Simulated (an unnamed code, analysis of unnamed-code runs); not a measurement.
# The vacancy V_F (F centre) in LiF (Fm-3m) at charge 0

One charge state (0) of a vacancy in LiF (Fm-3m), run in a cell of 64 host atoms with 1 F taken out.

Calculated with the unnamed code; plane-wave PAW DFT, PBE; relaxation and single points of a defect supercell.

**1. The starting structure**

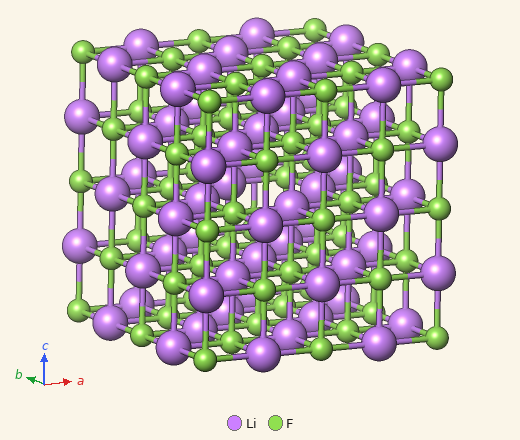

Start, viewed slightly off an axis; lithium purple, fluorine green. Some periodic images of atoms are drawn too.

The cell holds 63 atoms: 32 Li and 31 F. Cell: a = 8.135 Å, b = 8.135 Å, c = 8.135 Å, α = 90.0°, β = 90.0°, γ = 90.0°. It derives from LiF (space group Fm-3m). Nearest the centre at fractional (0.250, 0.500, 0.500): Li12 at 2.03 Å, Li27 at 2.03 Å, Li28 at 2.03 Å, Li19 at 2.03 Å, Li25 at 2.03 Å, Li56 at 2.03 Å, F14 at 2.88 Å, F8 at 2.88 Å.

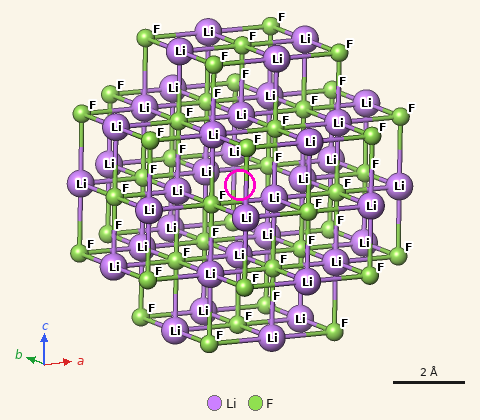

The atoms within 5 Å of the centre. A ring marks the centre wherever it is empty.

As a file:

```xyz
63
Lattice="8.1350 0.0000 0.0000 0.0000 8.1350 0.0000 0.0000 0.0000 8.1350" Properties=species:S:1:pos:R:3 pbc="T T T"
Li    0.0000    0.0000    0.0000
Li    0.0000    2.0337    2.0337
Li    2.0337    0.0000    2.0337
Li    2.0337    2.0337    0.0000
F     0.0000    0.0000    2.0337
F     0.0000    2.0337    0.0000
F     2.0337    0.0000    0.0000
F     2.0337    2.0337    2.0337
Li    0.0000    0.0000    4.0675
Li    0.0000    2.0337    6.1012
Li    2.0337    0.0000    6.1012
Li    2.0337    2.0337    4.0675
F     0.0000    0.0000    6.1012
F     0.0000    2.0337    4.0675
F     2.0337    0.0000    4.0675
F     2.0337    2.0337    6.1012
Li    0.0000    4.0675    0.0000
Li    0.0000    6.1012    2.0337
Li    2.0337    4.0675    2.0337
Li    2.0337    6.1012    0.0000
F     0.0000    4.0675    2.0337
F     0.0000    6.1012    0.0000
F     2.0337    4.0675    0.0000
F     2.0337    6.1012    2.0337
Li    0.0000    4.0675    4.0675
Li    0.0000    6.1012    6.1012
Li    2.0337    4.0675    6.1012
Li    2.0337    6.1012    4.0675
F     0.0000    4.0675    6.1012
F     0.0000    6.1012    4.0675
F     2.0337    6.1012    6.1012
Li    4.0675    0.0000    0.0000
Li    4.0675    2.0337    2.0337
Li    6.1012    0.0000    2.0337
Li    6.1012    2.0337    0.0000
F     4.0675    0.0000    2.0337
F     4.0675    2.0337    0.0000
F     6.1012    0.0000    0.0000
F     6.1012    2.0337    2.0337
Li    4.0675    0.0000    4.0675
Li    4.0675    2.0337    6.1012
Li    6.1012    0.0000    6.1012
Li    6.1012    2.0337    4.0675
F     4.0675    0.0000    6.1012
F     4.0675    2.0337    4.0675
F     6.1012    0.0000    4.0675
F     6.1012    2.0337    6.1012
Li    4.0675    4.0675    0.0000
Li    4.0675    6.1012    2.0337
Li    6.1012    4.0675    2.0337
Li    6.1012    6.1012    0.0000
F     4.0675    4.0675    2.0337
F     4.0675    6.1012    0.0000
F     6.1012    4.0675    0.0000
F     6.1012    6.1012    2.0337
Li    4.0675    4.0675    4.0675
Li    4.0675    6.1012    6.1012
Li    6.1012    4.0675    6.1012
Li    6.1012    6.1012    4.0675
F     4.0675    4.0675    6.1012
F     4.0675    6.1012    4.0675
F     6.1012    4.0675    4.0675
F     6.1012    6.1012    6.1012
```

The host's dielectric constants go in as inputs: 2.05 for the electrons alone, 11.08 with the ions, from a response run on this crystal (DFPT, PBE) at that run's own cell.

The cell's shortest repeat is 8.1 Å.

The total moment is held at 1 μB.

**2. Geometry, PBE**

Random displacements of about 0.05 Å break the site symmetry at the start, so that the relaxation can reach a distorted minimum if there is one. Forces are taken at the zone centre alone. The electron count is odd, so at least one spin is unpaired; this run locks the moment at 1 μB.

File q0_M1.relax_smeared/input.yaml:

```yaml
crystal:
  lattice:
    - [4.06748282, 0.0, 0.0]
    - [0.0, 4.06748282, 0.0]
    - [0.0, 0.0, 4.06748282]
  atoms:
    - { symbol: Li, position: [0.0, 0.0, 0.0] }
    - { symbol: Li, position: [0.0, 0.5, 0.5] }
    - { symbol: Li, position: [0.5, 0.0, 0.5] }
    - { symbol: Li, position: [0.5, 0.5, 0.0] }
    - { symbol: F, position: [0.0, 0.0, 0.5] }
    - { symbol: F, position: [0.0, 0.5, 0.0] }
    - { symbol: F, position: [0.5, 0.0, 0.0] }
    - { symbol: F, position: [0.5, 0.5, 0.5] }
  supercell: [2, 2, 2]
  defects: [{ vacancy: 30 }]
basis:
  ecutwfc: 420
  xc_grid: 2
hamiltonian:
  xc: pbe
kpoints:
  mp_grid: { grid: [1, 1, 1] }
magnetization:
  spin_polarized: true
  initial_magnetization: 1
  spin_locking: { lock_magnetization: hard }
scf:
  occupations: { method: fermi_dirac, width: 0.01 }
  max_iter: 80
output:
  forces: true
  charged_corrections: { epsilon: 2.05, static_epsilon: 11.08 }
relax:
  f_tol: 0.01
  max_steps: 80
  random_displacement: { amplitude: 0.05, seed: 7 }
checkpoint:
  write: "../q0_M1.relax_smeared.run"
  compress: false
  write_wavefunctions: true
  write_every: 100000
```

On the command line:

```sh
$ dft run input.yaml --threads 4 --pin off --max-ram 7536MiB --backend cpu --events-out ev --progress --plain --runs-dir out
```

Numbers of over 12 decimals in the logs are rounded to 6 here.

Log:

```text
[... repeated set-up lines and file paths are left out, and long positions are rounded to six places ...]
Engine: dft, aarch64-unknown-linux-gnu
Pseudopotentials: kind: paw
Pseudopotential: Li, paw, valence charge 3, recommended cutoff 420 eV (normal), Li.paw
Pseudopotential: F, paw, valence charge 7, recommended cutoff 420 eV (normal), F.paw
Functional definition: PBE
  parameter kappa = 0.804
  parameter beta = 0.066725
  exchange = pbe_x(kappa = kappa, mu = beta*pi^2/3)
  correlation = pbe_c(beta = beta)
Crystal: 63 atoms, lattice volume = 538.353 Å³
Basis set: ecut = 420 eV, 10443 PW (Γ), exchange–correlation on 120×120×120 points (8 copies of the dense FFT grid, shifted against one another)
Bands: 220, of which v1, the nominal top of the filled ones, is band 157 counted from 1 (156 counted from 0)
Symmetry: 1 space group operations
k-points: 1
Non-local potential: Li, projectors of the file, l = 0: 3, l = 1: 2, l = 2: 1
Non-local potential: F, projectors of the file, l = 0: 2, l = 1: 2, l = 2: 1
PAW form: soft (Blöchl's): semilocal exchange-correlation on the pseudo side does not see the compensation charge
PAW one-centre angular grid: Li, 110 points (default); XC on 64 Gauss nodes
PAW one-centre angular grid: F, 110 points (default); XC on 64 Gauss nodes
Initial density: superposition of atomic densities (chi_scale 0.1, normalization cell, long waves kept (reshape's long-wave potential 0.35 eV rms))
Starting moments: Σ|m| = 1 μB on 63 of 63 sites
Initial wavefunctions: pseudopotential atomic-orbital guess
Functional: x = pbe(κ = 0.804, μ = 0.219515), c = pbe(β = 0.066725)
SCF iter   1: F=—  HF=-31704.365930 eV  |F-HF|=—  |Δ(HF+E_count)|=         —  Δρ=3.06e-2 (↑2.85e-2 ↓3.06e-2)  dr2=1.11e1  dr2_m=9.47e-2  M=1.000 μB ∫|m|=1.023 μB  β_m=0.30  ethr=3.10e-3  ⟨swp⟩=5.0  Hψ=1718  notcnv=0  defer=58
preconditioner: auto → Resta (q_TF=auto, 2.493 Å⁻¹)  ε∞=2.8  [insulator: Δε(μ)=3.742 eV  Ē_g=18.926 eV  σ=0.010 eV  W_gap=1.00  n_scr=146 (ndim 8)  ℏωp=25.3 eV  f_vac=0.000  D(μ)=0.00/eV (n_scr^D=0)  ε∞_Penn≈2.8]
spin=Collinear: Resta preconditioning applied to the charge; magnetization (m = ρ↑ − ρ↓) channel mixes plain (no charge-response kernel on spin).
SCF iter   2: F=—  HF=-31704.138507 eV  |F-HF|=—  |Δ(HF+E_count)|=   2.27e-1  Δρ=2.13e-2 (↑1.96e-2 ↓2.13e-2)  dr2=5.35e0  dr2_m=5.16e-2  M=1.000 μB ∫|m|=1.021 μB  β_m=0.60  ethr=3.10e-3  ⟨swp⟩=2.0  Hψ=515  notcnv=0  defer=118
SCF iter   3: F=—  HF=-31704.439551 eV  |F-HF|=—  |Δ(HF+E_count)|=   3.01e-1  Δρ=6.16e-3 (↑6.16e-3 ↓6.10e-3)  dr2=5.28e-1  dr2_m=1.13e-3  M=1.000 μB ∫|m|=1.016 μB  β_m=0.60  ethr=1.71e-3  ⟨swp⟩=4.0  Hψ=842  notcnv=0  defer=114
SCF iter   4: F=—  HF=-31704.410141 eV  |F-HF|=—  |Δ(HF+E_count)|=   2.94e-2  Δρ=1.28e-3 (↑1.17e-3 ↓1.28e-3)  dr2=1.55e-2  dr2_m=2.48e-4  M=1.000 μB ∫|m|=1.015 μB  β_m=0.80  ethr=1.69e-4  ⟨swp⟩=3.5  Hψ=587  notcnv=0  defer=110
SCF iter   5: F=—  HF=-31704.453543 eV  |F-HF|=—  |Δ(HF+E_count)|=   4.34e-2  Δρ=2.95e-4 (↑2.88e-4 ↓2.95e-4)  dr2=1.21e-3  dr2_m=3.68e-6  M=1.000 μB ∫|m|=1.014 μB  β_m=0.78  ethr=4.96e-6  ⟨swp⟩=3.5  Hψ=654  notcnv=0  defer=110
SCF iter   6: F=—  HF=-31704.454200 eV  |F-HF|=—  |Δ(HF+E_count)|=   6.57e-4  Δρ=1.43e-4 (↑1.43e-4 ↓1.40e-4)  dr2=2.51e-4  dr2_m=4.33e-7  M=1.000 μB ∫|m|=1.014 μB  β_m=0.69  ethr=3.86e-7  ⟨swp⟩=2.5  Hψ=704  notcnv=0  defer=110
SCF iter   7: F=—  HF=-31704.454164 eV  |F-HF|=—  |Δ(HF+E_count)|=   3.60e-5  Δρ=2.23e-5 (↑2.23e-5 ↓1.91e-5)  dr2=6.26e-6  dr2_m=1.64e-7  M=1.000 μB ∫|m|=1.014 μB  β_m=0.85  ethr=8.02e-8  ⟨swp⟩=2.0  Hψ=583  notcnv=0  defer=110
SCF iter   8: F=-31704.454168 eV  HF=-31704.454168 eV  |F-HF|=2.06e-7  |Δ(HF+E_count)|=   3.45e-6  Δρ=6.16e-6 (↑5.95e-6 ↓6.16e-6)  dr2=6.13e-7  dr2_m=3.28e-9  M=1.000 μB ∫|m|=1.014 μB  ethr=7.99e-10  ⟨swp⟩=3.0  Hψ=1054  notcnv=0
SCF 1 converged in 8 iterations: F = -31704.454168 eV  dr2 = 6.13e-7
  greatest PAW one-centre occupation: 1.000 electrons in one spin orbital (limit 2), on the Li atom at site 55 (counted from 0), in its partial waves of l = 0
relax step   1: F+E_penalty+E_count = -31704.45416756 eV  Δ(F+E_penalty+E_count) = +0.000e0 eV  max|allowed force component| = 3.364e-1 eV/Å  Δτ_max = 0.0000 Å  (8 SCF iters, dr2 threshold 2.50e-6 eV, accepted)
[... the SCF cycles and remarks between the steps are left out from here to the last step ...]
relax step   2: F+E_penalty+E_count = -31704.64316915 eV  Δ(F+E_penalty+E_count) = -1.890e-1 eV  max|allowed force component| = 2.090e-1 eV/Å  Δτ_max = 0.0579 Å  (6 SCF iters, dr2 threshold 7.07e-6 eV, accepted)
relax step   3: F+E_penalty+E_count = -31704.77369994 eV  Δ(F+E_penalty+E_count) = -1.305e-1 eV  max|allowed force component| = 1.119e-2 eV/Å  Δτ_max = 0.0562 Å  (6 SCF iters, dr2 threshold 2.73e-6 eV, accepted)
SCF iter   1: F=—  HF=-31704.772927 eV  |F-HF|=—  |Δ(HF+E_count)|=         —  Δρ=1.73e-4 (↑1.58e-4 ↓1.73e-4)  dr2=2.40e-4  dr2_m=6.22e-7  M=1.000 μB ∫|m|=1.013 μB  β_m=0.30  ethr=8.93e-7  ⟨swp⟩=4.0  Hψ=950  notcnv=0  defer=110
SCF iter   2: F=—  HF=-31704.772951 eV  |F-HF|=—  |Δ(HF+E_count)|=   2.41e-5  Δρ=1.24e-4 (↑1.14e-4 ↓1.24e-4)  dr2=1.34e-4  dr2_m=3.36e-7  M=1.000 μB ∫|m|=1.013 μB  β_m=0.65  ethr=7.68e-8  ⟨swp⟩=1.0  Hψ=506  notcnv=0  defer=110
SCF iter   3: F=—  HF=-31704.772985 eV  |F-HF|=—  |Δ(HF+E_count)|=   3.35e-5  Δρ=1.33e-5 (↑1.32e-5 ↓1.33e-5)  dr2=2.55e-6  dr2_m=8.51e-10  M=1.000 μB ∫|m|=1.013 μB  β_m=0.64  ethr=4.29e-8  ⟨swp⟩=2.5  Hψ=562  notcnv=0  defer=110
SCF iter   4: F=—  HF=-31704.773992 eV  |F-HF|=—  |Δ(HF+E_count)|=   1.01e-3  Δρ=6.35e-6 (↑6.17e-6 ↓6.35e-6)  dr2=3.99e-7  dr2_m=5.43e-10  M=1.000 μB ∫|m|=1.013 μB  β_m=0.75  ethr=8.16e-10  ⟨swp⟩=2.0  Hψ=575  notcnv=0  defer=110
SCF iter   5: F=-31704.773992 eV  HF=-31704.773992 eV  |F-HF|=1.87e-8  |Δ(HF+E_count)|=   2.66e-7  Δρ=1.34e-6 (↑1.28e-6 ↓1.34e-6)  dr2=2.47e-8  dr2_m=4.03e-11  M=1.000 μB ∫|m|=1.013 μB  ethr=3.19e-11  ⟨swp⟩=3.0  Hψ=1074  notcnv=0
SCF 4 converged in 5 iterations: F = -31704.773992 eV  dr2 = 2.47e-8
relax step   4: F+E_penalty+E_count = -31704.77399179 eV  Δ(F+E_penalty+E_count) = -2.919e-4 eV  max|allowed force component| = 1.370e-3 eV/Å  Δτ_max = 0.0029 Å  (5 SCF iters, accepted)
NSCF: frozen V_eff on 1 k-points
the band table was solved once a step of the walk had ended and its energy, with any forces and stress, was formed, with the checks that follow a solve (1988 applications of the Hamiltonian). They found nothing against the state; [...]
SCF converged after 5 iterations
Magnetization: 1.0000 μB (157.0000 up, 156.0000 down)
Absolute magnetization: 1.0139 μB (∫|ρ↑−ρ↓|, with the PAW one-centre terms)
Spin contamination: 0.0006 ħ² per cell (⟨S²⟩ above its minimum at these occupations)
Per-site moments (μB) at R_I (Å): [(9.669083912037362e-5, 0.837626), (0.000199308, 0.837514), (0.000397959, 0.834385), [... 60 left out ...]
Free energy (F): -31704.773992 eV
Harris-Foulkes:  -31704.773992 eV  (|F-HF|=1.87e-8)
Internal energy: -31704.773992 eV  (E = F + TS)
E sigma→0 (E₀):  -31704.773992 eV
Fermi energy:    7.252344 (↑ 8.092929, ↓ 4.328008) eV
--- Per-component energies (eV) ---
  E_band       = -3834.811396
  E_kinetic    = 7161.612756
  E_local      = -20833.565041  (includes V_loc(G=0)·N_el)
  E_nonlocal   = 1216.345985
  E_hartree    = 7372.320734
  E_xc         = -2854.993598
  E_vxc        = -3662.011637  (∫ρ·V_xc dr)
  E_paw        = -6895.258931  (= ΣΔE_a)
  E_vpaw       = -2461.905552  (= ΣTr[D̂ρ^β])
  E_aug_tail   = 0.069322  (compensation charges beyond the density's cutoff)
  E_ewald      = -16871.305218
  E_smearing   = -0.000000  (= −TS)
  E_closure    = -0.000000  (closes the sum)
  Σ components = -31704.773992   (vs F -31704.773992, Δ=0.00e0)
--- Forces (eV/Å), atoms counted from 1 ---
  atom   1  Li     0.00005358     0.00009972     0.00015374
  atom   2  Li     0.00039722     0.00051972     0.00069370
  [... 5 atoms left out ...]
  atom   8  F     -0.00010535    -0.00095777    -0.00101478
  [... 3 atoms left out ...]
  atom  12  Li     0.00006716     0.00123708     0.00025660
  [... 1 atom left out ...]
  atom  14  F     -0.00098061    -0.00095476    -0.00033385
  [... 4 atoms left out ...]
  atom  19  Li    -0.00020808    -0.00004033     0.00128626
  [... 4 atoms left out ...]
  atom  24  F     -0.00013680     0.00097024    -0.00082632
  atom  25  Li     0.00100047     0.00023429     0.00006550
  [... 1 atom left out ...]
  atom  27  Li    -0.00000535     0.00015831    -0.00136436
  atom  28  Li    -0.00007059    -0.00091751     0.00000149
  [... 2 atoms left out ...]
  atom  31  F      0.00004809     0.00091111     0.00099898
  [... 24 atoms left out ...]
  atom  56  Li    -0.00104095     0.00010467     0.00019894
  [... 7 atoms left out ...]
  max |Σ_I F_I| component: 1.62e-3 eV/Å
--- Band table (eV) ---
  k-point 0 ↑: bands = ["-40.3386", "-40.3127", "-40.3126", "-40.3047", [... 212 left out ...] "17.7447", "17.7883", "17.7883", "17.7883"]
  k-point 0 ↓: bands = ["-40.3368", "-40.3112", "-40.3112", "-40.3037", [... 212 left out ...] "17.7480", "17.7931", "17.7932", "17.7932"]
--- Relaxed structure (4 steps of the walk, 4 accepted, 0 SCFs on fresh bases) ---
  F+E_penalty+E_count = -31704.77399179 eV   max|allowed force component| = 1.370e-3 eV/Å
  atoms:
    - { symbol: Li, position: [0.000134, -0.000761, -0.000161] }
    - { symbol: Li, position: [0.000948, 0.249664, 0.250261] }
    [... 5 atoms left out ...]
    - { symbol: F, position: [0.250523, 0.248361, 0.248967] }
    [... 3 atoms left out ...]
    - { symbol: Li, position: [0.250518, 0.243029, 0.499833] }
    [... 1 atom left out ...]
    - { symbol: F, position: [-0.000360, 0.248364, 0.499856] }
    [... 4 atoms left out ...]
    - { symbol: Li, position: [0.250533, 0.499245, 0.243627] }
    [... 4 atoms left out ...]
    - { symbol: F, position: [0.250527, 0.750124, 0.248961] }
    - { symbol: Li, position: [-0.005678, 0.499228, 0.499851] }
    [... 1 atom left out ...]
    - { symbol: Li, position: [0.250519, 0.499229, 0.756069] }
    - { symbol: Li, position: [0.250525, 0.755439, 0.499856] }
    [... 2 atoms left out ...]
    - { symbol: F, position: [0.250519, 0.750128, 0.750732] }
    [... 24 atoms left out ...]
    - { symbol: Li, position: [0.506726, 0.499237, 0.499839] }
    [... 7 atoms left out ...]
```

Elapsed: 16 s, on 4 threads of Arm Neoverse V2, shared host; peak memory 0.98 GiB; 61 s of CPU time.

Step by step:

```csv
step,energy less that of the first step (eV),largest force component (eV/Å)
1,0.0000,0.3364
2,-0.1890,0.2090
3,-0.3195,0.0112
4,-0.3198,0.0014
```

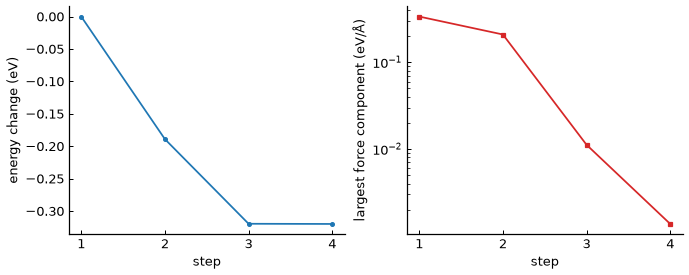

Energy and largest force along the relaxation.

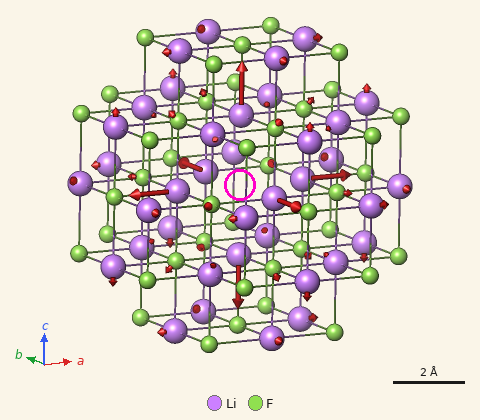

Displacements in the relaxation from the typed sites near the centre, exaggerated, the mean shift taken out; the longest in the cell stands for 0.05 Å. A ring marks the centre wherever it is empty.

The atoms that moved most (Å, from the sites as typed, ahead of the random displacement, the mean shift of all atoms taken out):

```csv
atom,dx,dy,dz,length
Li19,0.000,0.000,-0.051,0.051
Li27,0.000,0.000,0.051,0.051
Li12,0.000,-0.051,0.000,0.051
Li56,0.050,0.000,0.000,0.050
Li25,-0.050,0.000,0.000,0.050
Li28,0.000,0.050,0.000,0.050
Li4,0.000,-0.011,0.000,0.011
Li50,0.000,0.000,-0.011,0.011
```

The largest force component ends at 0.0014 eV/Å, within the tolerance of 0.01 eV/Å. The energy fell by 0.32 eV, counted from the randomly displaced start.

The atoms nearest to the centre after the run:

```csv
atom,distance (Å)
Li28,2.078
Li25,2.080
Li27,2.083
Li19,2.086
Li56,2.088
Li12,2.090
F30,2.879
F31,2.881
F29,2.882
F24,2.883
F21,2.884
F61,2.885
F14,2.888
F60,2.888
F16,2.890
F52,2.890
```

[end of part 1 of 2]

[Logs are printed without paths, hosts, clocks, repeated set-up lines and the standing remarks that a program may print on its own settings, such as how far it seeks lower states.]

[Hosts, paths, dates, database ids (printed as entryN), source tags and the programs' standing remarks are cut or masked in the printed files.]

[A defect's name tells the site on which it was built; relaxed atoms can leave that site.]

[For some hosts the program warned that the k-mesh of the response run may be too coarse for force constants and the static dielectric constant; such warnings are not shown here.]
